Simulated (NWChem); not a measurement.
# NClO (nitrosyl chloride) at HF/3-21G

What is the vertical ionisation energy of NClO (nitrosyl chloride) at HF/3-21G? 

Program for the calculation: NWChem 7.3.0.

8 further runs of the same task are left out: 5 that didn't finish, 3 set aside as unsound or not needed. Runs told in other sessions of the task aren't counted.

**The experiment to reproduce.**

NIST CCCBDB quotes, for the gas: dipole moment 1.9 D.

The results are compared with them further down.

### Step 1. Starting point

NClO has 3 atoms, charge 0, and is taken as a singlet. SMILES: `O=NCl`. The shape is that of a PBE0-D4/def2-TZVP optimisation.

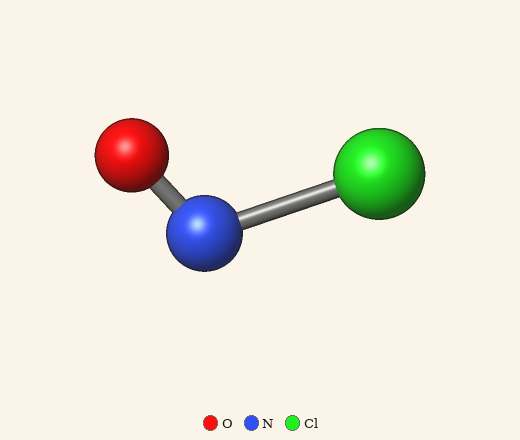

Viewed from a chosen angle; oxygen red, nitrogen blue, chlorine green.

### Step 2. Energy and forces at HF/3-21G

Contents of work.nw:

```
start work
memory total 2200 mb
geometry noautosym nocenter noautoz
  O        1.000080      -0.338330       0.513880
  N        0.052050      -0.599550      -0.035840
  Cl      -1.052130       0.937900      -0.478040
end
basis spherical bse
  * library 3-21G
end
scf
  thresh 1e-08
  maxiter 80
end
task scf gradient
```

Run with:

```
nwchem work.nw > work.out
```

The program printed:

```text
[...]
  functions       =    31
[...]
  wavefunction    = RHF
[...]
         Total SCF energy =   -585.750954732418
      One-electron energy =   -979.197250314753
      Two-electron energy =    307.196826872692
 Nuclear repulsion energy =     86.249468709643
        Time for solution =      0.7s
[...]
                         RHF ENERGY GRADIENTS
    atom               coordinates                        gradient
                 x          y          z           x          y          z
   1 O       1.889877  -0.639351   0.971092   -0.019383  -0.009695  -0.011707
   2 N       0.098360  -1.132985  -0.067728    0.012396   0.023163   0.009311
   3 Cl     -1.988237   1.772374  -0.903365    0.006987  -0.013468   0.002396
[...]
```

It took 1.6 s on 1 thread of Intel Xeon Platinum 8259CL at 2.50GHz (Skylake/Cascade Lake), shared host; peak memory 0.1 GiB.

### Step 3. The doublet cation: a single-point energy at UHF/3-21G

Contents of sp.xyz:

```xyz
3
ClNO
O      1.000080    -0.338330     0.513880
N      0.052050    -0.599550    -0.035840
Cl    -1.052130     0.937900    -0.478040
```

Contents of sp.nw:

```
start sp
title "ClNO"
memory 2200 mb
charge 1
geometry units angstrom noautosym nocenter noautoz
  load format xyz sp.xyz
end
basis spherical bse
  O library 3-21G
  N library 3-21G
  Cl library 3-21G
end
scf
  doublet
  uhf
  thresh 1e-08
  maxiter 80
end
task scf energy
```

Run with:

```
nwchem sp.nw > sp.out
```

The program printed:

```text
[...]
  functions       =    31
[...]
  wavefunction    = UHF
[...]
         Total SCF energy =   -585.367355701507
      One electron energy =   -968.390000065489
      Two electron energy =    296.773175654339
 Nuclear repulsion energy =     86.249468709643
                       Sz =      0.5000
                 Sz(Sz+1) =      0.7500
                      S^2 =      0.9839
[...]
```

It took 3.9 s on 1 thread of Intel Xeon Platinum 8259CL at 2.50GHz (Skylake/Cascade Lake), shared host; peak memory 0.1 GiB.

### Step 4. Summary of results

At HF/3-21G:

| quantity | value |
| --- | --- |
| singlet NClO: total energy | -585.75095 Eh |
| singlet NClO: dipole moment | 1.96 D |
| singlet NClO: HOMO energy | -11.65 eV |
| singlet NClO: LUMO energy | 1.12 eV |
| singlet NClO: HOMO–LUMO gap | 12.78 eV |
| singlet NClO: largest force on an atom | 1.433 eV/Å |
| doublet cation: total energy | -585.36736 Eh |
| doublet cation: HOMO energy (highest over α and β) | -20.72 eV |
| doublet cation: LUMO energy (lowest over α and β) | -9.27 eV |
| doublet cation: ⟨S²⟩ | 0.984 |
| vertical ionisation energy (to the doublet cation) | 10.438 eV |

The vertical ionisation energy comes to 10.44 eV (1007 kJ/mol). The largest force (singlet NClO) is 1.43 eV/Å: the shape isn't a stationary point for this species at this level. The negative HOMO energy of the first species, 11.65 eV, lies 1.22 eV above that difference. At HF/3-21G: Experiment gives 1.90 D for the dipole moment (NIST CCCBDB), so the computed value is 0.06 D (3 %) too high. ⟨S²⟩ (doublet cation) is 0.98 where a pure doublet has 0.75: the reference is spin-contaminated.
